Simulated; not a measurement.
# Run report: CuI, Wannier-function calculation

- system: CuI (F-43m, 2 atoms in the cell)
- method: maximally localised Wannier functions of PBE bands, plane waves, PAW, no spin polarisation

The structure derives from an entry of the Crystallography Open Database. The geometry comes from this level: r2SCAN. It belongs to a series of runs on one base structure; here: anion s p. Figures and captions count atoms from 1; the log counts them from 0 in places.

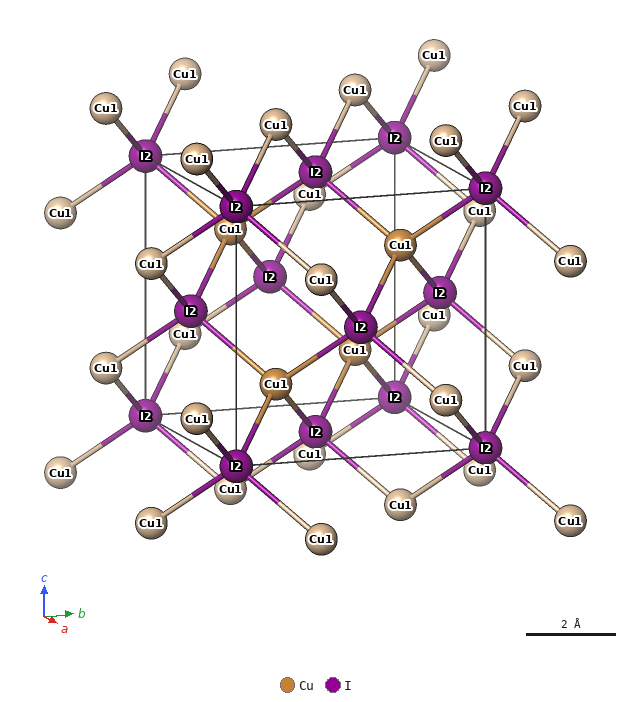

**Figure 1.** The input geometry (ball-and-stick view of the cell 4 times as large as that of the calculation, set on its symmetry axes, seen slightly off an axis; neighbours outside the cell are drawn fainter; atoms are numbered from 1 in the order of the input). An atom can appear more than once, as a periodic image.

Input file
```yaml
crystal:
  lattice:
    - [0.0, 3.0120429033, 3.0120429033]
    - [3.0120429033, 0.0, 3.0120429033]
    - [3.0120429033, 3.0120429033, 0.0]
  atoms:
    - { symbol: Cu, position: [0.25, 0.25, 0.25] }
    - { symbol: I, position: [0.0, 0.0, 0.0] }
kpoints:
  mp_grid: { grid: [6, 6, 6] }
  band_path:
    path:
      - [[0.0, 0.0, 0.0], [-0.5, -0.5, -4.229166214228e-34], [-0.375, -0.375, 0.25]]
      - [[-0.375, 4.640441253441e-17, 0.375], [0.0, 0.0, 0.0], [1.319559510311e-17, 1.319559510311e-17, 0.5], [-0.5, -0.25, 0.25], [-0.5, -0.5, -4.229166214228e-34]]
    npoints: 10
hamiltonian:
  xc: pbe
scf:
  occupations: { method: fixed }
  n_extra_bands: 6
output:
  forces: false
  stress: false
  eigenvalues: true
  wannier:
    kmesh: [6, 6, 6]
    projections: [{ species: I, l: s, shell: 5 }, { species: I, l: p, shell: 5 }]
    minimise: true
    write_hr: true
    conv_tol: 1.0e-08
    max_iter: 3000
  write_density: true
  write_potential: true
  elf: true
  volumetric_format: npy
```

File wannier.win
```
! dft wannier90 interface
! projections by site (counted from 0) and shell: 1 5S, 1 5P
! states of the run's bands (counted from 1): 10-13
! their least projectability: 0.4145
num_bands = 4
num_wann  = 4
num_iter  = 2000
conv_tol = 1e-8
conv_window = 5
guiding_centres = true
write_hr = true

begin unit_cell_cart
Ang
                      0.0             3.0120429033             3.0120429033
             3.0120429033                      0.0             3.0120429033
             3.0120429033             3.0120429033                      0.0
end unit_cell_cart

begin atoms_frac
Cu                      0.25                     0.25                     0.25
I                        0.0                      0.0                      0.0
end atoms_frac

mp_grid = 6 6 6
```

Run as:
```bash
dft run input.yaml --threads 4 --pin off --max-ram 3686MiB --backend cpu --events-out ev --progress --plain --runs-dir out
```

Log
```
scf.n_extra_bands = 6 over 18 filled bands (N_el = 36.0): the run solves 24 bands
Engine: dft, aarch64-unknown-linux-gnu
Pseudopotentials: kind: paw
Pseudopotential: Cu, paw, valence charge 19, recommended cutoff 420 eV (normal), Cu.paw
Pseudopotential: I, paw, valence charge 17, recommended cutoff 420 eV (normal), I.paw
Functional definition: PBE
  parameter kappa = 0.804
  parameter beta = 0.06672455060314922
  exchange = pbe_x(kappa = kappa, mu = beta*pi^2/3)
  correlation = pbe_c(beta = beta)
Crystal: 2 atoms, lattice volume = 54.653 Å³
Basis set: ecut = 420 eV, 1067 PW (Γ)
Bands: 24, of which v1, the nominal top of the filled ones, is band 18 counted from 1 (17 counted from 0)
Symmetry: 24 space group operations
Space group: F-43m (ITA 216), of the structure as read, at distance tolerance 3.8e-5 Å
k-points: 16 of 216 (time reversal used)
Non-local potential: Cu, projectors of the file, l = 0: 3, l = 1: 2, l = 2: 3, l = 3: 1
Non-local potential: I, projectors of the file, l = 0: 2, l = 1: 2, l = 2: 2, l = 3: 2
PAW form: soft (Blöchl's): semilocal exchange-correlation on the pseudo side does not see the compensation charge
PAW one-centre angular grid: Cu, 590 points (default); XC on 64 Gauss nodes
PAW one-centre angular grid: I, 590 points (default); XC on 64 Gauss nodes
Initial density: superposition of atomic densities (neutral atoms: chi_scale 0, normalization atom), corrected by the library's trained network
Initial wavefunctions: pseudopotential atomic-orbital guess
Functional: x = pbe(κ = 0.804, μ = 0.2195149727645171), c = pbe(β = 0.06672455060314922)
SCF iter   1: F=—  HF=-14138.358792 eV  |F-HF|=—  |Δ(HF+E_count)|=         —  Δρ=1.20e-3  dr2=5.89e-4  ethr=1.77e-3  ⟨swp⟩=5.1  Hψ=1527  notcnv=0  defer=60
preconditioner: auto → none  [insulator: Δε(μ)=1.182 eV  Ē_g=10.543 eV  n_scr=14 (ndim 8)  ℏωp=21.3 eV  f_vac=0.175  ε∞_Penn≈5.1]
SCF iter   2: F=—  HF=-14138.358955 eV  |F-HF|=—  |Δ(HF+E_count)|=   1.63e-4  Δρ=2.07e-3  dr2=1.45e-3  ethr=1.64e-6  ⟨swp⟩=3.0  Hψ=878  notcnv=0  defer=60
SCF iter   3: F=—  HF=-14138.358637 eV  |F-HF|=—  |Δ(HF+E_count)|=   3.18e-4  Δρ=1.98e-4  dr2=1.57e-5  ethr=1.64e-6  ⟨swp⟩=2.0  Hψ=659  notcnv=0  defer=60
SCF iter   4: F=—  HF=-14138.358666 eV  |F-HF|=—  |Δ(HF+E_count)|=   2.86e-5  Δρ=6.92e-5  dr2=1.56e-6  ethr=4.35e-8  ⟨swp⟩=2.0  Hψ=515  notcnv=0  defer=60
SCF iter   5: F=—  HF=-14138.358673 eV  |F-HF|=—  |Δ(HF+E_count)|=   6.76e-6  Δρ=2.76e-5  dr2=3.93e-7  ethr=4.34e-9  ⟨swp⟩=2.0  Hψ=515  notcnv=0  defer=60
SCF iter   6: F=-14138.358673 eV  HF=-14138.358673 eV  |F-HF|=1.16e-8  |Δ(HF+E_count)|=   5.91e-7  Δρ=3.27e-6  dr2=3.98e-9  ethr=2.78e-10  ⟨swp⟩=9.1  Hψ=1948  notcnv=0
SCF 1 converged in 6 iterations: F = -14138.358673 eV  dr2 = 3.98e-9
  greatest PAW one-centre occupation: 1.000 electrons in one spin orbital (limit 2), on the Cu atom at site 0 (counted from 0), in its partial waves of l = 0
```

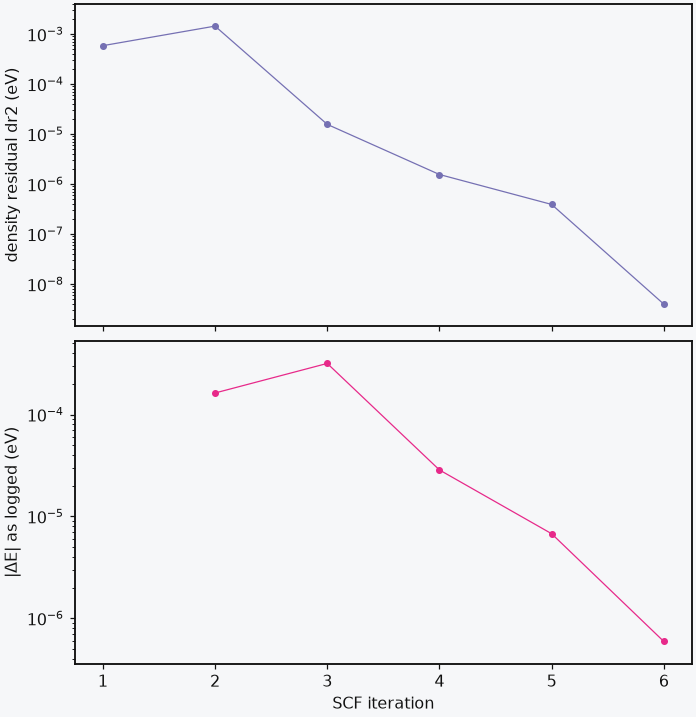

**Figure 2.** Convergence of the self-consistent field: density residual dr2 and size of the energy change against the SCF iteration. The residual comes down, with one marked jump up, by a factor of about 2.5, at step 2.

```
NSCF: frozen V_eff on 62 k-points
NSCF: frozen V_eff on 19 k-points
the Wannier pass solved 19 of the 216 points of its mesh, and has the states at the others by symmetry: states obtained by the crystal's operations at points that were solved too leave a residual of 2.84e-13 eV (read by the count's bands and the next), within 6.67e-6 eV
SCF converged after 6 iterations
Free energy (F): -14138.358673 eV
Harris-Foulkes:  -14138.358673 eV  (|F-HF|=1.16e-8)
Internal energy: -14138.358673 eV  (E = F + TS)
E sigma→0 (E₀):  -14138.358673 eV
Fermi energy:    8.440406 eV
--- Per-component energies (eV) ---
  E_band       = -859.673208
  E_kinetic    = 489.755415
  E_local      = -7576.549330  (includes V_loc(G=0)·N_el)
  E_nonlocal   = 313.293850
  E_hartree    = 3523.607369
  E_xc         = -215.479187
  E_vxc        = -241.380512  (∫ρ·V_xc dr)
  E_paw        = -6492.020840  (= ΣΔE_a)
  E_vpaw       = -892.005787  (= ΣTr[D̂ρ^β])
  E_aug_tail   = 0.000224  (compensation charges beyond the density's cutoff)
  E_ewald      = -4180.966175
  E_smearing   = -0.000000  (= −TS)
  E_closure    = 0.000000  (closes the sum)
  Σ components = -14138.358673   (vs F -14138.358673, Δ=0.00e0)
--- Band table (eV; the first three rows and the last of 16) ---
  k-point 0: bands = ["-103.1189", "-60.5321", "-60.5321", "-60.5321", "-37.3503", "-37.3503", "-37.3503", "-37.3450", "-37.3450", "-5.6922", "4.7004", "4.7004", "4.7004", "6.5109", "6.5109", "8.4404", "8.4404", "8.4404", "9.6125", "13.2950", "13.2950", "13.2950", "16.5929", "18.1914"]
  k-point 1: bands = ["-103.1189", "-60.5321", "-60.5321", "-60.5321", "-37.3503", "-37.3502", "-37.3502", "-37.3450", "-37.3450", "-5.5611", "4.1912", "4.7107", "4.7107", "6.5015", "6.5015", "7.5395", "8.2378", "8.2378", "10.5417", "13.3195", "13.6520", "13.6520", "17.2651", "17.2651"]
  k-point 2: bands = ["-103.1189", "-60.5321", "-60.5321", "-60.5321", "-37.3503", "-37.3501", "-37.3501", "-37.3449", "-37.3449", "-5.2722", "3.1990", "4.7239", "4.7239", "6.5128", "6.5128", "6.8186", "7.8761", "7.8761", "10.6929", "13.9145", "13.9145", "14.9202", "17.0671", "17.7604"]
  k-point 15: bands = ["-103.1189", "-60.5321", "-60.5321", "-60.5321", "-37.3505", "-37.3499", "-37.3497", "-37.3451", "-37.3447", "-4.9106", "3.0287", "4.0542", "4.5252", "6.4622", "6.4637", "6.5965", "6.7949", "7.0839", "12.2801", "12.3735", "15.5730", "15.6378", "18.7480", "20.2780"]
Wannier search: line search 1 of at most 3000: gauge-dependent spread (as the search counts it) 2.8045263 Å², largest recent change 3.2e-2 Å² and fall left 2.7e-5 Å² against conv_tol 1.0e-8 Å², 0 stops escaped
```

File rho_z.tsv
```
# z_ang	rho[e/angstrom^3]
# format = dft-planar-average/11
# lattice	0.000000000	3.012042903	3.012042903
# lattice	3.012042903	0.000000000	3.012042903
# lattice	3.012042903	3.012042903	0.000000000
# sites	2
# site	29	1.506021452	1.506021452	1.506021452
# site	53	0.000000000	0.000000000	0.000000000
0.000000	1.106346e0
0.141989	1.092807e0
0.283978	1.021859e0
0.425967	9.562903e-1
0.567956	9.909439e-1
0.709945	1.204504e0
0.851934	1.554714e0
0.993923	1.825840e0
1.135913	1.787692e0
1.277902	1.433146e0
1.419891	9.667617e-1
1.561880	5.820032e-1
1.703869	3.372344e-1
1.845858	2.011414e-1
1.987847	1.295475e-1
2.129836	9.426154e-2
2.271825	7.868303e-2
2.413814	7.348952e-2
2.555803	7.535997e-2
2.697792	8.354536e-2
2.839781	9.791939e-2
2.981770	1.187520e-1
3.123759	1.467762e-1
3.265748	1.816662e-1
3.407738	2.307951e-1
3.549727	3.209625e-1
3.691716	4.749787e-1
3.833705	6.773991e-1
3.975694	8.809198e-1
4.117683	1.034722e0
```

File v_z.tsv
```
# z_ang	v_es[eV]	v_tot[eV]
# format = dft-planar-average/11
# xc	pbe
# density_cutoff_ev	1680
# datasets	Cu=:simpson_from_first_knot:soft	I=:simpson_from_first_knot:soft
# lattice	0.000000000	3.012042903	3.012042903
# lattice	3.012042903	0.000000000	3.012042903
# lattice	3.012042903	3.012042903	0.000000000
# sites	2
# site	29	1.506021452	1.506021452	1.506021452
# site	53	0.000000000	0.000000000	0.000000000
0.000000	5.671088e0	-5.336551e0
0.141989	4.809853e0	-6.465818e0
0.283978	3.559236e0	-7.918852e0
0.425967	2.189208e0	-9.408280e0
0.567956	1.044009e0	-1.057455e1
0.709945	3.915403e-1	-1.114964e1
0.851934	3.503479e-1	-1.101324e1
0.993923	8.921111e-1	-1.018562e1
1.135913	1.871107e0	-8.806999e0
1.277902	3.082914e0	-7.072357e0
1.419891	4.377975e0	-5.158747e0
1.561880	5.741667e0	-3.124508e0
1.703869	7.187063e0	-9.828127e-1
1.845858	8.607610e0	1.114073e0
1.987847	9.821190e0	2.948145e0
2.129836	1.068822e1	4.309479e0
2.271825	1.118494e1	5.067830e0
2.413814	1.141090e1	5.382691e0
2.555803	1.145016e1	5.448491e0
2.697792	1.130442e1	5.196862e0
2.839781	1.093883e1	4.546795e0
2.981770	1.028416e1	3.502579e0
3.123759	9.359297e0	2.119862e0
3.265748	8.330971e0	5.792659e-1
3.407738	7.411484e0	-8.933216e-1
3.549727	6.744450e0	-2.139975e0
3.691716	6.366250e0	-3.070732e0
3.833705	6.221127e0	-3.703566e0
3.975694	6.181410e0	-4.161286e0
4.117683	6.074380e0	-4.622007e0
```

File wannier.spreads.toml
```
omega_i_ang2 = 7.483794254256793
omega_d_ang2 = 0.039651370242842626
omega_od_ang2 = 0.5426020426366357
omega_total_ang2 = 8.06604766713627
least_projectability = 0.41446985283634336
b_vectors_match_mmn = true
n_iter = 20
converged = true
rejected_fitted_steps = 1

[[wannier]]
r = [0.4498378035305106, 0.44983780354896047, 0.4498378035205208]
spread = 2.016511916177075

[[wannier]]
r = [0.4498378034184525, -0.44983780340208784, -0.44983780359731274]
spread = 2.0165119169011243

[[wannier]]
r = [-0.4498378033711765, -0.4498378035532247, 0.4498378034213018]
spread = 2.0165119170076666

[[wannier]]
r = [-0.44983780357621195, 0.4498378033838509, -0.4498378033690582]
spread = 2.0165119170508214

[[curvature_check]]
after_line_search = 8
omega_tilde_before_ang2 = 2.8044523375840416
krylov_steps = 28
lowest_ritz_value_ang2 = -2.9835574632809894
residual_ang2 = 9.700985599589904e-10
settled = true
first_negative_step = 2
curvature_along_ang2 = -0.8478268777861955
angle_rad = 1.5707963267948968
omega_tilde_after_ang2 = 2.0407507984555284
outcome = "escaped"

[[curvature_check]]
after_line_search = 20
omega_tilde_before_ang2 = 0.5822534128794783
krylov_steps = 15
lowest_ritz_value_ang2 = 2.07556852653432
residual_ang2 = 1.3882622513341948e-8
settled = true
outcome = "no-negative-curvature"
```

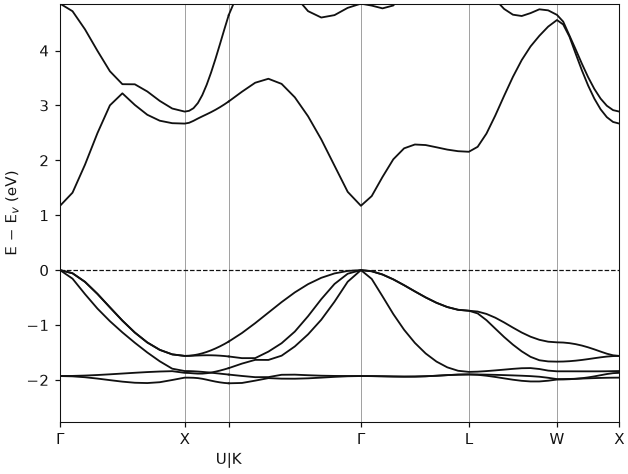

**Figure 3.** Band structure along Γ–X–U|K–Γ–L–W–X, with energies from the valence-band top. There is a gap of 1.17 eV on this path, direct, at Γ.

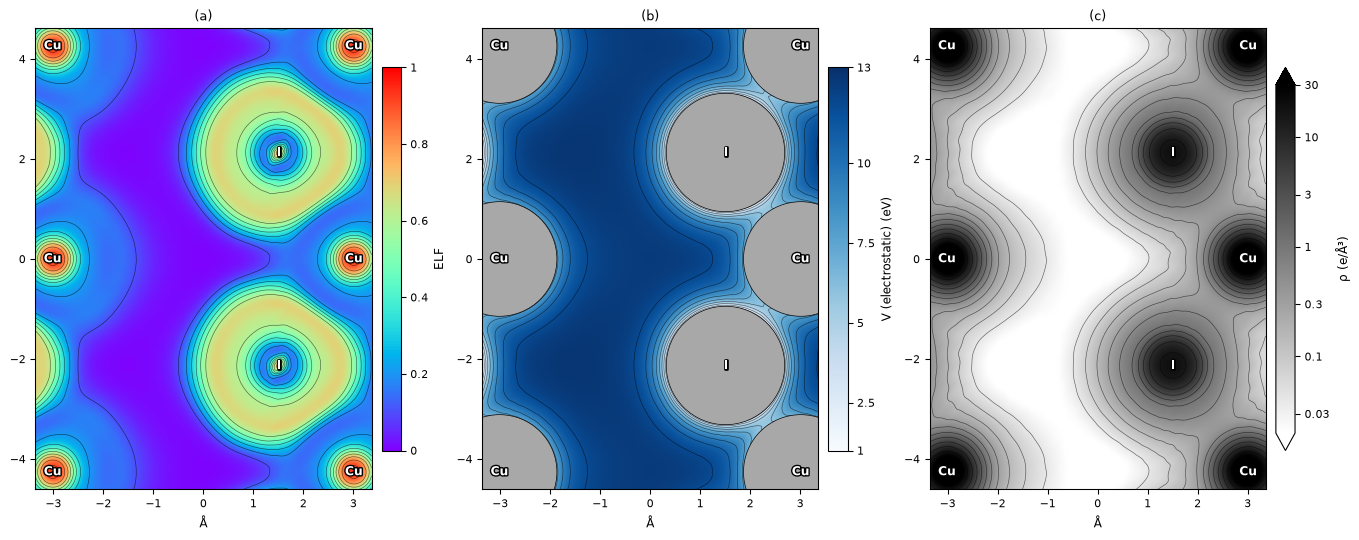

**Figure 4.** (a) electron localisation function; (b) electrostatic potential energy of an electron; (c) valence electron density on the (110) plane of the conventional cell. Grey discs, where drawn, cover atomic cores. Atoms in the plane: Cu and I. Cu–I (2.61 Å): the density is about 0.42 e/Å³ at the midpoint, with its minimum of 0.37 e/Å³ about 1.1 Å from Cu; the ELF is about 0.55 at the midpoint. Away from the nuclei the density in this plane falls to 0.009 e/Å³ at its lowest. The strong features right at Cu lie inside the PAW spheres (semicore, d or f shells) and say nothing about bonding. Outside the cores the potential energy rises away from the atoms and is highest about 2.6 Å from the nearest atoms; outside the discs it spans about 11 eV, and its zero is arbitrary. In a PAW calculation such maps are meaningful between the atoms, not at the nuclei.

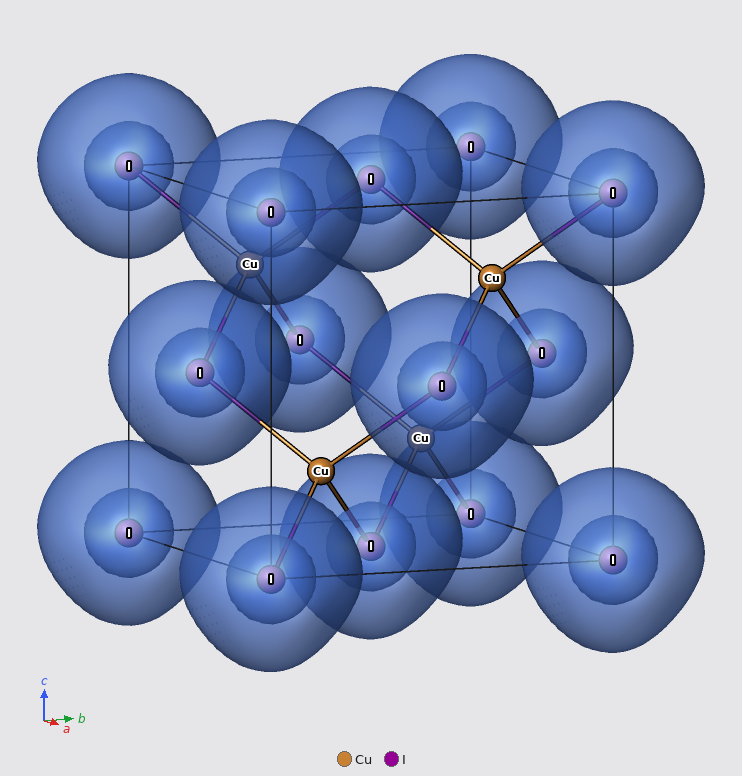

**Figure 5.** Isosurface of the electron localisation function at 0.55 (blue), seen slightly off an axis. Core shells and regions of very low density are left out. Sticks mark near contacts. The outline is the cell set on symmetry axes. Values along the shortest contacts: Cu–I (2.61 Å): the ELF is about 0.55 at the midpoint.

Results in brief

```csv
quantity,value
outcome,converged
space group (tolerance 0.01 Å),F-43m (216)
electrons treated,36
free energy,−14138.3587 eV
total spread of the Wannier functions,8.066 Å²
Fermi energy,8.440 eV
gap on the k-point mesh,1.17 eV
hardware,"4 threads of Arm Neoverse V2, 24 GiB of memory available, shared host"
wall time,1.9 s (CPU time 6.3 s)
peak memory,0.37 GiB
```

Remarks

Spin-orbit coupling is left out, which matters for I.
